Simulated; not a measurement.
# Single-point calculation of NbN

- system: NbN (P6₃/mmc, 8 atoms in the cell)
- method: DFT, PBE, plane waves, PAW, no spin polarisation

The structure derives from a Materials Project entry. Figures and captions count atoms from 1; the log counts them from 0 in places.

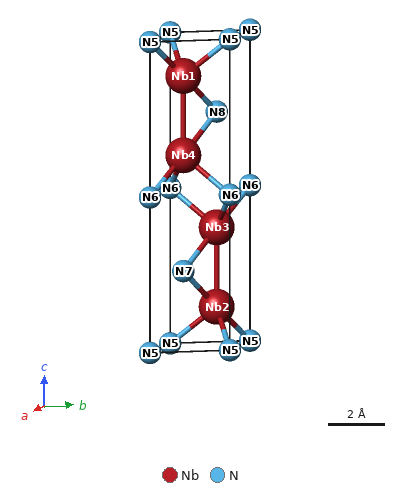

Fig. 1: The structure as given in the input (ball-and-stick view of the cell of the calculation, seen slightly off an axis; atoms are numbered from 1 in the order of the input).

Input file:
```yaml
crystal:
  lattice:
    - [2.9902773986, 0.0, 0.0]
    - [-1.4951386993, 2.5896561916, 0.0]
    - [0.0, 0.0, 11.2747878736]
  atoms:
    - { symbol: Nb, position: [0.6666666667, 0.3333333333, 0.8775974181] }
    - { symbol: Nb, position: [0.3333333333, 0.6666666667, 0.1224025819] }
    - { symbol: Nb, position: [0.3333333333, 0.6666666667, 0.3775974181] }
    - { symbol: Nb, position: [0.6666666667, 0.3333333333, 0.6224025819] }
    - { symbol: "N", position: [0.0, 0.0, 0.0] }
    - { symbol: "N", position: [0.0, 0.0, 0.5] }
    - { symbol: "N", position: [0.6666666667, 0.3333333333, 0.25] }
    - { symbol: "N", position: [0.3333333333, 0.6666666667, 0.75] }
basis:
  ecutwfc: 420
kpoints:
  mp_grid: { grid: [6, 6, 2] }
  band_path:
    path:
      - [[0.0, 0.0, 0.0], [0.5, 0.0, 0.0], [0.33333333, 0.33333333, 0.0], [0.0, 0.0, 0.0], [0.0, 0.0, 0.5], [0.5, 0.0, 0.5], [0.33333333, 0.33333333, 0.5], [0.0, 0.0, 0.5]]
      - [[0.5, 0.0, 0.5], [0.5, 0.0, 0.0]]
      - [[0.33333333, 0.33333333, 0.5], [0.33333333, 0.33333333, 0.0]]
    npoints: 14
hamiltonian:
  xc: pbe
scf:
  occupations: { method: fermi_dirac, width: 0.15 }
  n_extra_bands: 20
output:
  forces: true
  stress: true
  eigenvalues: true
  populations: true
  dos: { projected: true, de: 0.02, nscf_kmesh: { grid: [9, 9, 3] } }
  bader: true
  write_density: true
  write_potential: true
  elf: true
  volumetric_format: npy
```

Launch command:
```bash
dft run input.yaml --threads 1 --pin off --max-ram 2560MiB --backend cpu --events-out ev --progress --plain --runs-dir out
```

Log:
```
scf.n_extra_bands = 20 over 36 filled bands (N_el = 72.0): the run solves 56 bands
Engine: dft, aarch64-unknown-linux-gnu
Pseudopotentials: kind: paw
Pseudopotential: Nb, paw, valence charge 13, recommended cutoff 420 eV (normal), Nb.paw
Pseudopotential: N, paw, valence charge 5, recommended cutoff 420 eV (normal), N.paw
Functional definition: PBE
  parameter kappa = 0.804
  parameter beta = 0.06672455060314922
  exchange = pbe_x(kappa = kappa, mu = beta*pi^2/3)
  correlation = pbe_c(beta = beta)
Crystal: 8 atoms, lattice volume = 87.310 Å³
Basis set: ecut = 420 eV, 1657 PW (Γ), exchange–correlation on 40×40×160 points (8 copies of the dense FFT grid, shifted against one another)
Bands: 56, of which v1, the nominal top of the filled ones, is band 36 counted from 1 (35 counted from 0)
Symmetry: 24 space group operations
Space group: P63/mmc (ITA 194), of the structure as read, at distance tolerance 4.4e-5 Å
k-points: 14 of 72
Non-local potential: Nb, projectors of the file, l = 0: 3, l = 1: 2, l = 2: 2, l = 3: 1
Non-local potential: N, projectors of the file, l = 0: 2, l = 1: 2, l = 2: 1
PAW form: soft (Blöchl's): semilocal exchange-correlation on the pseudo side does not see the compensation charge
PAW one-centre angular grid: Nb, 590 points (default); XC on 64 Gauss nodes
PAW one-centre angular grid: N, 110 points (default); XC on 64 Gauss nodes
Initial density: superposition of atomic densities (neutral atoms: chi_scale 0, normalization atom), corrected by the library's trained network
Initial wavefunctions: pseudopotential atomic-orbital guess
Functional: x = pbe(κ = 0.804, μ = 0.2195149727645171), c = pbe(β = 0.06672455060314922)
SCF iter   1: F=—  HF=-19752.908988 eV  |F-HF|=—  |Δ(HF+E_count)|=         —  Δρ=7.32e-3  dr2=4.42e-2  ethr=1.77e-3  ⟨swp⟩=5.4  Hψ=3165  notcnv=0  defer=9
preconditioner: auto → Kerker (q_TF=auto, 2.642 Å⁻¹)  [metal: Δε(μ)=0.028 eV  Ē_g=10.963 eV  σ=0.150 eV  W_gap=0.05  n_scr=26 (ndim 8)  ℏωp=25.1 eV  f_vac=0.000  D(μ)=4.54/eV (n_scr^D=52)]
SCF iter   2: F=—  HF=-19752.902899 eV  |F-HF|=—  |Δ(HF+E_count)|=   6.09e-3  Δρ=4.01e-3  dr2=1.52e-2  ethr=6.14e-5  ⟨swp⟩=1.0  Hψ=910  notcnv=0  defer=10
SCF iter   3: F=—  HF=-19752.900952 eV  |F-HF|=—  |Δ(HF+E_count)|=   1.95e-3  Δρ=6.08e-4  dr2=4.56e-4  ethr=2.11e-5  ⟨swp⟩=2.2  Hψ=1000  notcnv=0  defer=10
SCF iter   4: F=—  HF=-19752.900891 eV  |F-HF|=—  |Δ(HF+E_count)|=   6.15e-5  Δρ=1.44e-4  dr2=4.13e-5  ethr=6.34e-7  ⟨swp⟩=2.4  Hψ=977  notcnv=0  defer=10
SCF iter   5: F=—  HF=-19752.900946 eV  |F-HF|=—  |Δ(HF+E_count)|=   5.57e-5  Δρ=4.60e-5  dr2=4.11e-6  ethr=5.73e-8  ⟨swp⟩=1.9  Hψ=796  notcnv=0  defer=10
SCF iter   6: F=—  HF=-19752.900946 eV  |F-HF|=—  |Δ(HF+E_count)|=   5.28e-7  Δρ=1.06e-5  dr2=2.17e-7  ethr=5.71e-9  ⟨swp⟩=2.2  Hψ=916  notcnv=0  defer=10
SCF iter   7: F=-19752.900946 eV  HF=-19752.900946 eV  |F-HF|=9.82e-9  |Δ(HF+E_count)|=   1.87e-8  Δρ=2.94e-6  dr2=1.76e-8  ethr=1.39e-10  ⟨swp⟩=12.1  Hψ=4201  notcnv=0
SCF 1 converged in 7 iterations: F = -19752.900946 eV  dr2 = 1.76e-8
  greatest PAW one-centre occupation: 0.998 electrons in one spin orbital (limit 2), on the Nb atom at site 3 (counted from 0), in its partial waves of l = 0
NSCF: frozen V_eff on 129 k-points
NSCF: frozen V_eff on 24 k-points
SCF converged after 7 iterations
Free energy (F): -19752.900946 eV
Harris-Foulkes:  -19752.900946 eV  (|F-HF|=9.82e-9)
Internal energy: -19752.571409 eV  (E = F + TS)
E sigma→0 (E₀):  -19752.736177 eV
Entropy (-TS):   -0.329537 eV (-41.192 meV/atom)
Fermi energy:    19.371548 eV
--- Per-component energies (eV) ---
  E_band       = -83.767771
  E_kinetic    = 2108.718139
  E_local      = -2999.872642  (includes V_loc(G=0)·N_el)
  E_nonlocal   = 655.212404
  E_hartree    = 909.486217
  E_xc         = -947.299748
  E_vxc        = -1164.235405  (∫ρ·V_xc dr)
  E_paw        = -12799.946250  (= ΣΔE_a)
  E_vpaw       = -502.561800  (= ΣTr[D̂ρ^β])
  E_aug_tail   = 0.000394  (compensation charges beyond the density's cutoff)
  E_ewald      = -6678.869922
  E_smearing   = -0.329537  (= −TS)
  E_closure    = -0.000000  (closes the sum)
  Σ components = -19752.900946   (vs F -19752.900946, Δ=0.00e0)
--- Forces (eV/Å), atoms counted from 1 ---
  atom   1  Nb     0.00000000     0.00000000     0.00028183
  atom   2  Nb     0.00000000    -0.00000000    -0.00028183
  atom   3  Nb    -0.00000000    -0.00000000     0.00028183
  atom   4  Nb    -0.00000000     0.00000000    -0.00028183
  atom   5  N     -0.00000000     0.00000000    -0.00000000
  atom   6  N     -0.00000000     0.00000000     0.00000000
  atom   7  N     -0.00000000    -0.00000000     0.00000000
  atom   8  N      0.00000000     0.00000000     0.00000000
  max |Σ_I F_I| component: 3.93e-17 eV/Å
--- Stress (GPa, compression-positive) ---
        0.004032       0.000000       0.000000
        0.000000       0.004032       0.000000
        0.000000       0.000000      -0.001529
  P = ⅓ Tr σ = 0.0022 GPa (0.022 kbar)
--- Band table (eV; the first three rows and the last of 14) ---
  k-point 0: bands = ["-36.4846", "-36.4447", "-36.4306", "-36.3901", "-13.1532", "-12.7586", "-12.6391", "-12.2084", "-12.0986", "-12.0986", "-12.0787", "-12.0787", "-12.0509", "-12.0509", "-12.0309", "-12.0309", "2.4751", "3.2676", "3.6963", "4.6491", "11.1465", "12.6015", "13.3358", "13.9266", "13.9266", "14.6663", "14.6663", "15.3015", "15.3015", "16.0307", "16.1696", "17.1034", "17.1034", "18.5295", "18.5295", "18.5856", "18.9234", "18.9234", "19.4277", "19.9273", "19.9273", "20.4407", "20.4407", "20.8561", "20.8561", "21.4405", "22.5423", "22.5423", "23.2122", "23.6993", "23.6993", "24.8722", "25.1319", "25.1319", "25.1747", "25.2461"]
  k-point 1: bands = ["-36.4713", "-36.4713", "-36.4038", "-36.4038", "-13.0261", "-13.0261", "-12.3536", "-12.3536", "-12.0906", "-12.0906", "-12.0906", "-12.0906", "-12.0389", "-12.0389", "-12.0389", "-12.0389", "2.7463", "2.7463", "4.2938", "4.2938", "11.6528", "11.6528", "14.1715", "14.1715", "14.1715", "14.1715", "14.5807", "14.5807", "16.1873", "16.1873", "16.1873", "16.1873", "17.4814", "17.4814", "18.9846", "18.9846", "18.9846", "18.9846", "19.9762", "19.9762", "19.9762", "19.9762", "20.6045", "20.6045", "21.6149", "21.6149", "21.6149", "21.6149", "23.8192", "23.8192", "24.5804", "24.5804", "24.5804", "24.5804", "25.5242", "25.5242"]
  k-point 2: bands = ["-36.4482", "-36.4129", "-36.3951", "-36.3594", "-13.0659", "-12.7285", "-12.5864", "-12.3713", "-12.3427", "-12.3162", "-12.2676", "-12.1796", "-12.1667", "-12.1277", "-12.1164", "-12.0769", "2.9518", "3.4530", "3.8796", "4.3853", "11.8791", "12.6285", "12.9103", "13.8276", "14.0692", "14.4286", "14.6945", "14.7381", "15.0206", "15.0887", "15.2893", "16.3466", "16.5897", "18.1469", "18.2856", "19.3280", "19.3402", "19.6815", "19.6822", "20.1420", "20.1595", "20.3407", "20.6357", "21.5314", "21.5703", "22.1711", "22.2439", "22.9584", "23.1154", "23.8946", "24.2434", "24.7494", "25.3084", "26.6858", "26.8404", "27.4466"]
  k-point 13: bands = ["-36.3093", "-36.3093", "-36.2593", "-36.2593", "-12.8554", "-12.8554", "-12.8298", "-12.8298", "-12.7789", "-12.7789", "-12.7018", "-12.7018", "-12.5888", "-12.5888", "-12.1891", "-12.1891", "3.9191", "3.9191", "4.4263", "4.4263", "12.4374", "12.4374", "12.6858", "12.6858", "12.9809", "12.9809", "13.6025", "13.6025", "13.8027", "13.8027", "14.9616", "14.9616", "19.0209", "19.0209", "19.5904", "19.5904", "20.5848", "20.5848", "20.9005", "20.9005", "21.0877", "21.0877", "22.1722", "22.1722", "23.4846", "23.4846", "23.7386", "23.7386", "25.4265", "25.4265", "25.8698", "25.8698", "30.6626", "30.6626", "31.0624", "31.0624"]
--- Löwdin populations: 8 sites ---
  site symbol       q [e]
     0     Nb     12.3110
     1     Nb     12.3110
     2     Nb     12.3110
     3     Nb     12.3110
     4      N      5.6279
     5      N      5.6279
     6      N      5.6252
     7      N      5.6252
  spilling = 0.003469 (of n_electrons = 72.000000)
--- Bader charges: 8 sites ---
  site symbol  charge [e]  shift [e]
     0     Nb      1.6579     0.0012
     1     Nb      1.6579     0.0012
     2     Nb      1.6579     0.0012
     3     Nb      1.6579     0.0012
     4      N     -1.6961     0.0011
     5      N     -1.6961     0.0011
     6      N     -1.6197     0.0014
     7      N     -1.6197     0.0014
  estimated error of the sums over rays = 5.7e-4 e
```

File bader_charges.tsv:
```
# site	symbol	x_ang	y_ang	z_ang	partial_charge_e	electrons	volume_ang3	relative_density_drop	shared_charge_e	partial_wave_shift_e
# quadrature_error_electrons = 5.7e-4
0	Nb	1.4951	0.8632	9.8947	1.65790	39.34210	11.44	-	1.65790	0.00122
1	Nb	0.0000	1.7264	1.3801	1.65792	39.34208	11.44	-	1.65792	0.00122
2	Nb	0.0000	1.7264	4.2573	1.65792	39.34208	11.44	-	1.65792	0.00122
3	Nb	1.4951	0.8632	7.0175	1.65790	39.34210	11.44	-	1.65790	0.00122
4	N	0.0000	0.0000	0.0000	-1.69610	8.69610	10.21	-	-1.69610	0.00109
5	N	0.0000	0.0000	5.6374	-1.69609	8.69609	10.21	-	-1.69609	0.00109
6	N	1.4951	0.8632	2.8187	-1.61972	8.61972	10.56	-	-1.61972	0.00135
7	N	0.0000	1.7264	8.4561	-1.61973	8.61973	10.56	-	-1.61973	0.00135
```

Summary:

```json
{"quantity": "outcome", "value": "converged"}
{"quantity": "space group (tolerance 0.01 Å)", "value": "P6₃/mmc (194)"}
{"quantity": "electrons treated", "value": "72"}
{"quantity": "free energy", "value": "−19752.9009 eV"}
{"quantity": "Fermi energy", "value": "19.372 eV"}
{"quantity": "gap on the k-point mesh", "value": "none (metallic)"}
{"quantity": "pressure", "value": "0.00 GPa"}
{"quantity": "largest force (length of the vector)", "value": "under 0.001 eV/Å"}
{"quantity": "hardware", "value": "1 thread of Arm Neoverse V1, 24 GiB of memory available, shared host"}
{"quantity": "wall time", "value": "70 s"}
{"quantity": "peak memory", "value": "0.52 GiB"}
```

These settings are looser than, or depart from, a standard set-up, so the numbers are not reference values for this system. Results for this metal are sensitive to the k-point mesh.
